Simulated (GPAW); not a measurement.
# Be2C (Fm-3m): G0W0 with GPAW, start to end, part 2 of 2

Aim: the G0W0 gap of Be2C (Fm-3m) on PBE, step by step.

GPAW 26.7.0; PBE and many-body steps on it, plane waves. Known limits of the many-body steps: not at the basis limit.

So far. Step 3 (Bands along the symmetry lines): The gap is 1.161 eV, as in the run before at this level. Step 4 (Empty states on the mesh, 6×6×6 mesh, 74 bands): On this mesh the gap is 1.161 eV.

The database entry behind the starting cell differs from later determinations by our own check (0.1 to 0.3 % short, probably kX units), so it need not match the best structure at ambient conditions.

## Step 5: Screening and self-energy, 6×6×6 mesh, 64 bands, screening to 125 eV

Now the one-shot GW correction: screening in the RPA, then the self-energy of the levels asked for.

This step: G0W0 on PBE, plane waves, PAW.

The input, run.py:

```python
import json
import numpy as np
from gpaw.mpi import world
from gpaw.response.g0w0 import G0W0

gw = G0W0('full.gpw',
    filename='gw',
    kpts=[0, 12],
    bands=(2, 6),
    ecut=125,
    nbands=64,
    integrate_gamma='WS',
    ppa=True)
gw.calculate()
res = {mode: {k: v for k, v in r.items() if k != 'sigma_eskwn'}
       for mode, r in gw.all_results.items()}

if world.rank == 0:
    with open('result.json', 'w') as f:
        json.dump(res, f, default=lambda x: x.tolist())
```

The run is started by

```
$ mpirun -n 4 gpaw python run.py
```

Numbers of over 12 decimals in the logs are rounded to 6 here.

Log:

```text
Using integrator: PointIntegrator
FrequencyGridDescriptor(from 0.000+0.000j to 0.000+27.211j eV, 2 points)
Nonperiodic BCs:  [False False False]
Using integrator: PointIntegrator
FrequencyGridDescriptor(from 0.000+0.000j to 0.000+27.211j eV, 2 points)
Nonperiodic BCs:  [False False False]
  ___  _ _ _
 |   || | | |
 | | || | | |
 |__ ||_____|
 |___|

BZ k-points: Symmetries present (total): 48

  [... matrices ...]
216 k-points: 6 x 6 x 6 Monkhorst-Pack grid + [1/12,1/12,1/12]
16 k-points in the irreducible part of the Brillouin zone
       k-points in crystal coordinates                weights
   0:     0.00000000    0.00000000    0.00000000          1/216
   1:     0.16666667    0.16666667    0.00000000          6/216
   2:     0.16666667    0.16666667    0.16666667          8/216
   3:     0.33333333    0.16666667    0.16666667         12/216
   4:     0.33333333    0.33333333   -0.33333333         12/216
   5:     0.33333333    0.33333333    0.00000000          6/216
   6:     0.33333333    0.33333333    0.16666667         24/216
   7:     0.33333333    0.33333333    0.33333333          8/216
   8:     0.50000000    0.33333333   -0.33333333         24/216
   9:     0.50000000    0.33333333   -0.16666667         12/216
          ...
  15:     0.50000000    0.50000000    0.50000000          4/216

Distributing spins, k-points and bands (1 x 2 x 4) over 4 processes
Number of blocks: 1

Quasi particle states:
k-points (IBZ indices): [0, 12]
Band range: (2, 6)
  [... matrices ...]
Computational parameters:
Plane wave cut-off: 125 eV
Number of bands: 64
Coulomb cutoff: None
Broadening: 0.1 eV

fxc modes: GW
Kernel: RPA
Using Godby-Needs plasmon-pole approximation:
  Fitting energy: i*E0, E0 = 1.000 Hartree
Summing all q:

Calculating screened Coulomb potential
No Coulomb truncation
FrequencyGridDescriptor(from 0.000+0.000j to 0.000+27.211j eV, 2 points)
Removing empty qpoint cache files...

Calculating chi0 body with:
    Ground state adapter containing:
    Number of spins: 1
    Number of kpoints: 216
    Number of irreducible kpoints: 16
    Number of completely occupied states: 4
    Number of partially occupied states: 4
    Occupied states memory: 0.35595703125 M / cpu

    Linear response parametrization:
    q_c: [1.3877787807814457e-17, 1.3877787807814457e-17, 1.3877787807814457e-17]
    Number of frequency points: 2
    Planewave cutoff: 125.0
    Number of bands: 64
    Number of planewaves: 59
    Broadening (eta): 1e-06
    comm.size: 4
    kncomm.size: 4
    blockcomm.size: 1

    Memory estimate of potentially large arrays:
        chi0_wGG: 0.106232 M / cpu
Integrating chi0 body.

Symmetries of q_c:
    Direct symmetries (Uq -> q): 48
    Indirect symmetries (TUq -> q): 0
In total 48 allowed symmetries.

  [... matrices ...]
16 groups of equivalent kpoints. 92.592593% reduction.

Integral kind: response function
Integrating chi0 head and wings.

Symmetries of q_c:
    Direct symmetries (Uq -> q): 48
    Indirect symmetries (TUq -> q): 0
In total 48 allowed symmetries.

  [... matrices ...]
16 groups of equivalent kpoints. 92.592593% reduction.

Integral kind: response function wings

Calculating chi0 body with:
    Ground state adapter containing:
    Number of spins: 1
    Number of kpoints: 216
    Number of irreducible kpoints: 16
    Number of completely occupied states: 4
    Number of partially occupied states: 4
[... the further q-points ...]

Results:
f:      Occupation numbers
eps:     KS-eigenvalues [eV]
vxc:     KS vxc [eV]
exx:     Exact exchange [eV]
sigma:   Self-energies [eV]
dsigma:  Self-energy derivatives
Z:       Renormalization factors
qp:      QP-energies [eV]

k-point 0 (0): (0.000, 0.000, 0.000)                GW
band       f     eps     vxc     exx   sigma  dsigma       Z      qp
                                                                   GW
   2   1.000   8.762 -15.537 -17.441   1.470  -0.244   0.804   8.414
   3   1.000   8.762 -15.537 -17.441   1.470  -0.244   0.804   8.414
   4   0.000  12.871 -11.761  -6.774  -4.173  -0.213   0.825  13.542
   5   0.000  12.871 -11.761  -6.774  -4.173  -0.213   0.825  13.542

k-point 1 (12): (0.500, 0.500, 0.000)                GW
band       f     eps     vxc     exx   sigma  dsigma       Z      qp
                                                                   GW
   2   1.000   4.016 -13.559 -17.393   2.924  -0.266   0.790   3.298
   3   1.000   4.016 -13.559 -17.393   2.924  -0.266   0.790   3.298
   4   0.000   9.924 -11.577  -7.341  -3.854  -0.210   0.826  10.239
   5   0.000  14.506 -12.973  -7.617  -4.772  -0.228   0.814  14.982
```

Wall time 46 s (4 MPI ranks of AMD EPYC 7R43, shared host); peak memory 0.94 GiB.

This step gave:

```yaml
g0w0_gap_on_the_points_computed: 1.825 eV
least_direct_g0w0_gap_on_the_computed_points: 5.128 eV
z_at_the_valence_top: 0.8038
z_at_the_conduction_bottom: 0.8265
starting_gap_on_the_mesh: 1.161 eV
k_of_the_valence_top: 0, 0, 0
k_of_the_conduction_bottom: 0.5, 0.5, 0
```

The gap on the mesh goes from 1.16 eV to 1.83 eV, a correction of +0.66 eV.

Limits: finite bands, cutoff and mesh. v1 is the top filled band, c1 the lowest empty one. The levels before and after the correction (eV, zero at the valence-band top of each column):

```csv
,conduction bottom,valence top
Kohn-Sham,1.16,0.00
G0W0,1.83,0.00
```

```csv
,level,energy (eV)
Kohn-Sham,Γ v2-v1,0.000
Kohn-Sham,Γ c1-c2,4.109
Kohn-Sham,(0.5 0.5 0) v2-v1,-4.746
Kohn-Sham,(0.5 0.5 0) c1,1.161
Kohn-Sham,(0.5 0.5 0) c2,5.743
G0W0,Γ v2-v1,0.000
G0W0,Γ c1-c2,5.128
G0W0,(0.5 0.5 0) v2-v1,-5.116
G0W0,(0.5 0.5 0) c1,1.825
G0W0,(0.5 0.5 0) c2,6.568
```

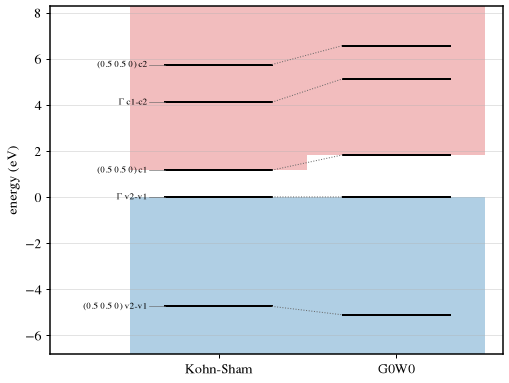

Levels before and after the correction. Shaded: valence and conduction bands.

## Step 6: Where the time went

Times are wall times on 4 MPI ranks of AMD EPYC 7R43, shared host, good to a factor of about two.

```csv
step,time,share,memory (GiB)
ground state,7.7 s,11 %,0.63
bands along the symmetry lines,7.3 s,11 %,0.64
empty states on the mesh,8.2 s,12 %,0.63
screening and self-energy,46 s,66 %,0.94
```

## Step 7: Outcome

```json
{"PBE gap": "1.16 eV, indirect", "G0W0 gap on the mesh": "1.83 eV", "GW settings": "6×6×6 mesh, 64 bands, screening to 125 eV, Godby-Needs plasmon pole", "known limits": "not at the basis limit"}
```

What this shows: G0W0 moves the gap on the mesh from 1.16 eV to 1.83 eV (+0.66 eV), with Z of 0.80 and 0.83 at the edges. Only 2 of the mesh's irreducible points were corrected, so a valley elsewhere could overtake. The dearest step here is «screening and self-energy». Bands and cutoff are finite, so the gap is not at the basis limit. The miss can reach some tenths of an eV and take either sign; the mesh is an error of its own. These stock PAW sets were not made for GW. In the G0W0 run levels were corrected at 2 k points alone, so a gap called «on the mesh» is the least over those, and an edge elsewhere would be missed.

[Paths, hosts, dates, memory and timing lines, banners, echoed tables and standing remarks are left out of the program output.]

[Logs are printed without paths, hosts, clocks, repeated set-up lines and the standing remarks that a program may print on its own settings, such as how far it seeks lower states.]

[Runs of the session that timed out or met a known fault of the program may be left out.]

[Hosts, paths, dates, database ids (printed as entryN), source tags and the programs' standing remarks are cut or masked in the printed files.]
